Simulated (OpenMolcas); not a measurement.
# C2H7NSi (SMILES C=NC[SiH3]): a chain of runs, part 3 of 3

OpenMolcas 26.06. The steps go on from the part before.

### 6 An energy scan at MC-PDFT[tPBE](2,2)/ANO-RCC-VDZP (DKH2, RICD fitting) (run 5)

Contents of step5.inp:

```
* C2H7NSi MC-PDFT
>>> COPY $CurrDir/step2.RasOrb $Project.RasOrb
>>> ForEach K in (1, 2, 3, 4, 5, 6, 7, 8, 9)
&GATEWAY
Coord
$CurrDir/point$K.xyz
Basis
ANO-RCC-VDZP
Group
NoSym
RICD
&SEWARD
&RASSCF
FileOrb
$Project.RasOrb
Spin
1
Nactel
2 0 0
Inactive
19
Ras2
2
OrbListing
Nothing
&MCPDFT
KSDFT
T:PBE
>>> EndDo
```

On the command line:

```bash
$ export MOLCAS_MEM=1860
$ pymolcas step5.inp > step5.log
```

What it wrote:

```text
--- Start Module: gateway ---

                                              &GATEWAY

                       available to each process: 1.9 GB of memory, 1 thread

++    Symmetry information:
      ---------------------

                    Character Table for C1

                             E
                    a        1  x, y, xy, Rz, z, xz, Ry, yz, Rx, I
--

++    Basis set information:
      ----------------------

      Basis set label: C.ANO-RCC...3S2P1D.

      Electronic valence basis set:
      ------------------
      Associated Effective Charge   6.000000 au
      Associated Actual Charge      6.000000 au
      Nuclear Model: Point charge

      Shell  nPrim  nBasis  Cartesian Spherical Contaminant
         s      14       3        X
         p       9       2        X
         d       4       1                 X

      Basis set label: N.ANO-RCC...3S2P1D.

      Electronic valence basis set:
      ------------------
      Associated Effective Charge   7.000000 au
      Associated Actual Charge      7.000000 au
      Nuclear Model: Point charge

      Shell  nPrim  nBasis  Cartesian Spherical Contaminant
         s      14       3        X
         p       9       2        X
         d       4       1                 X

      Basis set label: C.ANO-RCC...3S2P1D.

      Electronic valence basis set:
      ------------------
      Associated Effective Charge   6.000000 au
      Associated Actual Charge      6.000000 au
      Nuclear Model: Point charge

      Shell  nPrim  nBasis  Cartesian Spherical Contaminant
         s      14       3        X
         p       9       2        X
         d       4       1                 X

      Basis set label: SI.ANO-RCC...4S3P1D.

      Electronic valence basis set:
      ------------------
      Associated Effective Charge  14.000000 au
      Associated Actual Charge     14.000000 au
      Nuclear Model: Point charge

      Shell  nPrim  nBasis  Cartesian Spherical Contaminant
         s      17       4        X
         p      12       3        X
         d       5       1                 X

      Basis set label: H.ANO-RCC...2S1P.

      Electronic valence basis set:
      ------------------
      Associated Effective Charge   1.000000 au
      Associated Actual Charge      1.000000 au
      Nuclear Model: Point charge

      Shell  nPrim  nBasis  Cartesian Spherical Contaminant
         s       8       2        X
         p       4       1        X
--

++    Molecular structure info:
      -------------------------

                    ************************************************
                    **** Cartesian Coordinates / bohr, angstrom ****
                    ************************************************

     Center  Label                x              y              z                     x              y              z
        1      C1              -1.304049       3.695849       0.606925             -0.690073       1.955759       0.321171
        2      N2              -1.982839       1.510948      -0.046731             -1.049273       0.799559      -0.024729
        3      C3              -0.660786      -0.624632       0.982414             -0.349673      -0.330541       0.519871
[... 7 lines of this table left out ...]
       11      H11              2.530772      -4.466634      -0.519918              1.339227      -2.363641      -0.275129

                    ***************************************
                    *    InterNuclear Distances / bohr    *
                    ***************************************

               1 C1            2 N2            3 C3            4 SI4           5 H5            6 H6
    1 C1       0.000000
    2 N2       2.379457        0.000000
    3 C3       4.384214        2.714344        0.000000
    4 SI4      6.799894        5.162482        3.576001        0.000000
[... 6 lines of this table left out ...]
   11 H11      9.088551        7.505203        5.215748        2.812510       10.723528        9.173929

               7 H7            8 H8            9 H9           10 H10          11 H11
    7 H7       0.000000
    8 H8       3.360627        0.000000
    9 H9       6.899016        5.764849        0.000000
   10 H10      5.677914        6.975916        4.582700        0.000000
   11 H11      5.626576        5.658531        4.579426        4.583067        0.000000

                    *******************************************
                    *    InterNuclear Distances / angstrom    *
                    *******************************************

               1 C1            2 N2            3 C3            4 SI4           5 H5            6 H6
    1 C1       0.000000
    2 N2       1.259154        0.000000
    3 C3       2.320026        1.436369        0.000000
    4 SI4      3.598349        2.731868        1.892338        0.000000
[... 6 lines of this table left out ...]
   11 H11      4.809454        3.971582        2.760055        1.488316        5.674647        4.854634

               7 H7            8 H8            9 H9           10 H10          11 H11
    7 H7       0.000000
    8 H8       1.778367        0.000000
    9 H9       3.650802        3.050627        0.000000
   10 H10      3.004623        3.691496        2.425060        0.000000
   11 H11      2.977456        2.994366        2.423328        2.425255        0.000000

[... 168 lines left out ...]
      Convergence after  9 iterations
[... 12 lines left out ...]
      conf/sym  11     Coeff  Weight
[... 14 lines left out ...]
      RASSCF energy for state  1                   -423.87923481
[... 42 lines left out ...]
      Dipole Moment (debye):
[... 114 lines left out ...]
      Wave function energy weight                0.00
[... 296 lines left out ...]
      Nuclear repulsion energy =  156.46108317
[... 89 lines left out ...]
      printout of CI-coefficients larger than  0.05 for root  1
[... 9 lines left out ...]
      *                                                    Final results                                                     *
[... 19 lines left out ...]
::    RASSCF root number  1 Total energy:   -423.89006395
[... 88 lines left out ...]
      Spin density orbitals for root   1 are written to the SPDORB.1 file
[... 117 lines left out ...]
      Total MCPDFT energy for state   1                                  -424.98565613
[... 313 lines left out ...]
      Convergence after  9 iterations
[... 12 lines left out ...]
      conf/sym  11     Coeff  Weight
[... 14 lines left out ...]
      RASSCF energy for state  1                   -423.88521132
[... 42 lines left out ...]
      Dipole Moment (debye):
[... 114 lines left out ...]
      Wave function energy weight                0.00
[... 296 lines left out ...]
      Nuclear repulsion energy =  155.47649923
[... 89 lines left out ...]
      printout of CI-coefficients larger than  0.05 for root  1
[... 9 lines left out ...]
      *                                                    Final results                                                     *
[... 19 lines left out ...]
::    RASSCF root number  1 Total energy:   -423.86430732
[... 88 lines left out ...]
      Spin density orbitals for root   1 are written to the SPDORB.1 file
[... 117 lines left out ...]
      Total MCPDFT energy for state   1                                  -424.95945045
[... 313 lines left out ...]
      Convergence after  9 iterations
[... 12 lines left out ...]
      conf/sym  11     Coeff  Weight
[... 14 lines left out ...]
      RASSCF energy for state  1                   -423.82908799
[... 42 lines left out ...]
      Dipole Moment (debye):
[... 114 lines left out ...]
      Wave function energy weight                0.00
[... 293 lines left out ...]
      Nuclear repulsion energy =  154.26573070
[... 89 lines left out ...]
      printout of CI-coefficients larger than  0.05 for root  1
[... 9 lines left out ...]
      *                                                    Final results                                                     *
[... 19 lines left out ...]
::    RASSCF root number  1 Total energy:   -423.78953978
[... 88 lines left out ...]
      Spin density orbitals for root   1 are written to the SPDORB.1 file
[... 117 lines left out ...]
      Total MCPDFT energy for state   1                                  -424.88153913
[... 310 lines left out ...]
      Convergence after 11 iterations
[... 12 lines left out ...]
      conf/sym  11     Coeff  Weight
[... 14 lines left out ...]
      RASSCF energy for state  1                   -423.75652409
[... 42 lines left out ...]
      Dipole Moment (debye):
[... 114 lines left out ...]
      Wave function energy weight                0.00
[... 293 lines left out ...]
      Nuclear repulsion energy =  153.08058015
[... 89 lines left out ...]
      printout of CI-coefficients larger than  0.05 for root  1
[... 9 lines left out ...]
      *                                                    Final results                                                     *
[... 19 lines left out ...]
::    RASSCF root number  1 Total energy:   -423.73467713
[... 88 lines left out ...]
      Spin density orbitals for root   1 are written to the SPDORB.1 file
[... 117 lines left out ...]
      Total MCPDFT energy for state   1                                  -424.81685749
[... 311 lines left out ...]
      Convergence after 10 iterations
[... 12 lines left out ...]
      conf/sym  11     Coeff  Weight
[... 14 lines left out ...]
      RASSCF energy for state  1                   -423.72557494
[... 42 lines left out ...]
      Dipole Moment (debye):
[... 22 lines left out ...]
                   C1       N2       C3       SI4      H5       H6       H7       H8       H9       H10
      Nuclear      6.0000   7.0000   6.0000  14.0000   1.0000   1.0000   1.0000   1.0000   1.0000   1.0000
      Electronic  -5.9826  -7.2574  -6.2901 -13.3549  -1.0031  -0.8970  -0.8891  -0.9257  -1.1351  -1.1262

      Total        0.0174  -0.2574  -0.2901   0.6451  -0.0031   0.1030   0.1109   0.0743  -0.1351  -0.1262

                   H11
      Nuclear      1.0000
      Electronic  -1.1388

      Total       -0.1388
--

      Natural Bond Order analysis for root number:  1

++    Natural Bond Order analysis
      ---------------------------
      Based on LoProp computed density
      -------------------------------------------------------------------------------------
      Atom A       Atom B       Bond Order
      -------------------------------------------------------------------------------------
      NBO located      0.997 non-bonded electrons on atom C1
      NBO located      0.998 non-bonded electrons on atom N2
      NBO located      0.998 non-bonded electrons on atom C3
      NBO located      1.004 non-bonded electrons on atom SI4
      NBO located      1.000 non-bonded electrons on atom SI4
      NBO located      0.999 non-bonded electrons on atom SI4
      NBO located      0.999 non-bonded electrons on atom SI4
      NBO located      0.999 non-bonded electrons on atom SI4
      The remaining   15.558 electrons are to be considered as diffuse
--

--

      Average orbitals are written to the RASORB file
      Natural orbitals for root   1 are written to the RASORB.1 file
      Spin density orbitals for root   1 are written to the SPDORB.1 file

--- Stop Module: rasscf /rc=_RC_ALL_IS_WELL_ ---
--- Module rasscf spent 3 seconds ---

--- Start Module: mcpdft ---

                                              &MCPDFT

                       available to each process: 1.9 GB of memory, 1 thread

 ###############################################################################
 ###    WARNING: Deprecation warning: KSDF should be replaced                ###
 ###    with FUNC keyword                                                    ###
 ###############################################################################

++    Wave function specifications:
      -----------------------------

      Number of closed shell electrons          38
      Number of electrons in active shells       2
      Max number of holes in RAS1 space          0
      Max nr of electrons in RAS3 space          0
      Number of inactive orbitals               19
      Number of active orbitals                  2
      Number of secondary orbitals              74
      Spin quantum number                      0.0
      State symmetry                             1
      Number of CSFs                             3
      Number of RASSCF root(s) available         1
--

++    Orbital specifications:
      -----------------------

      Symmetry species                           1
                                                 a
      Frozen orbitals                            0
      Inactive orbitals                         19
      Active orbitals                            2
      RAS1 orbitals                              0
      RAS2 orbitals                              2
      RAS3 orbitals                              0
      Secondary orbitals                        74
      Deleted orbitals                           0
      Number of basis functions                 95
--

++    MCPDFT specifications:
      ----------------------

      Cholesky decomposition                     On
      Type of calculation                        MC-PDFT
      On-Top Functional                          T:PBE
      Exchange scaling factor                    1.00
      Correlation scaling factor                 1.00
      Wave function energy weight                0.00
--

      Numerical integration parameters
      --------------------------------
      Radial quadrature type:                         MHL
      Size of radial grid:                            75
      Lebedev angular grid:                           29
      Angular grid pruned with the crowding factor:  3.00E+00
                                 and fading factor:  6.00E+00
      Screening threshold for integral computation:   1.00E-11
      Radial quadrature accuracy:                     1.00E-25
      Maximum batch size:                             128
      AO values are stored on disk

++    DFT functional specifications:
      ------------------------------
      Using Libxc version: 6.2.2
      Please cite the following reference:
      S. Lehtola, C. Steigemann, M. J.T. Oliveira, and M. A.L. Marques.,  SoftwareX 7, 1–5 (2018) doi:10.1016/j.softx.2017.11.002

      * Perdew, Burke & Ernzerhof
        - J. P. Perdew, K. Burke, and M. Ernzerhof.,  Phys. Rev. Lett. 77, 3865 (1996) doi:10.1103/PhysRevLett.77.3865
        - J. P. Perdew, K. Burke, and M. Ernzerhof.,  Phys. Rev. Lett. 78, 1396 (1997) doi:10.1103/PhysRevLett.78.1396
      * Perdew, Burke & Ernzerhof
        - J. P. Perdew, K. Burke, and M. Ernzerhof.,  Phys. Rev. Lett. 77, 3865 (1996) doi:10.1103/PhysRevLett.77.3865
        - J. P. Perdew, K. Burke, and M. Ernzerhof.,  Phys. Rev. Lett. 78, 1396 (1997) doi:10.1103/PhysRevLett.78.1396
--
   File JOBOLD not found -- use JOBIPH.
      The MO-coefficients are taken from the file:
      JOBIPH
 Reference MC-SCF energies taken from JOBIPH

++    MC-PDFT RESULTS, STATE 0001
      ---------------------------

      MCSCF reference energy                                             -423.72557494

      Integrated total density:                                                 40.000
      Integrated alpha density before functional transformation:                20.000
      Integrated  beta density before functional transformation:                20.000
      Integrated alpha density  after functional transformation:                20.963
      Integrated  beta density  after functional transformation:                19.037
      Integrated alpha tau     before functional transformation:                 0.000
      Integrated  beta tau     before functional transformation:                 0.000
      Integrated alpha tau      after functional transformation:                 0.000
      Integrated  beta tau      after functional transformation:                 0.000
      NOTE:
      Densities after transformation are intermediate quantities
      and should not be interpreted as real spin densities

      Exchange energy scaling factor                                          1.000000
      Correlation energy scaling factor                                       1.000000

      Integrated alpha exchange energy                                      -20.196364
      Integrated beta  exchange energy                                      -19.420220
      Integrated  correlation   energy                                       -1.312625

      Nuclear Repulsion energy                                            152.40173750
      CASSCF contribution energy                                         -383.87593719
      On-top energy                                                       -40.92920939

      Total MCPDFT energy for state   1                                  -424.80514658
--

::    MCPDFT root number  1 Total energy:   -424.80514658

--- Stop Module: mcpdft /rc=_RC_ALL_IS_WELL_ ---
--- Module mcpdft spent 2 seconds ---

>>> END FOREACH

.##################.
.# Happy landing! #.
.##################.

    Timing: Wall=80.28 User=74.37 System=5.48
```

Wall time 81 s (1 thread of Arm Neoverse V1, shared host); peak memory 0.084 GiB.

The scan, from its lowest point:

```tsv
H5–C1 (Å)	energy (kJ/mol)
0.980	27.4
1.089	0.0
1.198	13.3
1.361	68.8
1.579	163.4
1.851	273.4
2.178	371.7
2.613	443.2
3.267	473.9
```

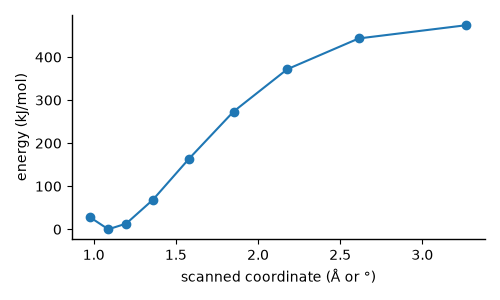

Energy along the scan.

### 7 Summary of results

What follows sums up all 3 parts.

| quantity | value |
| --- | --- |
| run 1, HF/ANO-RCC-MB: total energy | -423.55749 Eh |
| run 1, HF/ANO-RCC-MB: dipole moment | 1.43 D |
| run 1, HF/ANO-RCC-MB: HOMO energy | -11.77 eV |
| run 1, HF/ANO-RCC-MB: LUMO energy | 4.66 eV |
| run 1, HF/ANO-RCC-MB: HOMO–LUMO gap | 16.43 eV |
| run 2, CASSCF(2,2)/ANO-RCC-VDZP: total energy | -423.89006 Eh |
| run 2, CASSCF(2,2)/ANO-RCC-VDZP: dipole moment (CASSCF density) | 1.73 D |
| run 3, CASPT2(2,2)/ANO-RCC-VDZP: lowest energy of the scan | -424.43405 Eh |
| run 4, SC-NEVPT2(2,2)/ANO-RCC-VDZP: lowest energy of the scan | -424.43071 Eh |
| run 5, MC-PDFT[tPBE](2,2)/ANO-RCC-VDZP: lowest energy of the scan | -424.98566 Eh |
